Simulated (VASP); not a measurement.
# CdF₂: electron bands by LDA, PBE and r²SCAN

CdF₂, cubic, space group Fm3̄m (No. 225), a = 5.388 Å. The same cell and path were run with LDA, PBE and r²SCAN in VASP. Each set has its zero at its own valence-band top.

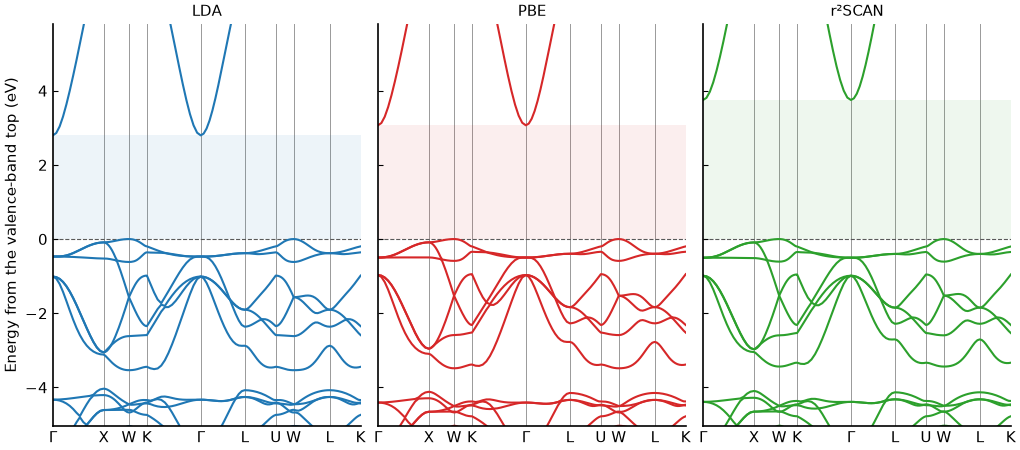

| functional | gap on the path (eV) | smallest vertical gap (eV) | valence top | conduction bottom |
| --- | --- | --- | --- | --- |
| LDA | 2.80 | 3.27 | W | Γ |
| PBE | 3.07 | 3.57 | W | Γ |
| r²SCAN | 3.75 | 4.25 | W | Γ |

r²SCAN gives the widest gap on this path, 3.75 eV, and LDA the narrowest, 2.80 eV: 0.95 eV apart. Both band edges stay at the same points. Spin–orbit coupling isn't included.

Values given without a source come from calculations.

Wall times of the underlying runs (VASP, SCF and bands, CdF2, 3 atoms, k-mesh 5×5×5, cutoff 520 eV), all on 4 MPI ranks of AMD EPYC 7R43 (Zen 3), shared host:

| level | wall time |
| --- | --- |
| LDA | 29 s |
| PBE | 31 s |
| r2SCAN | 2.4 min |
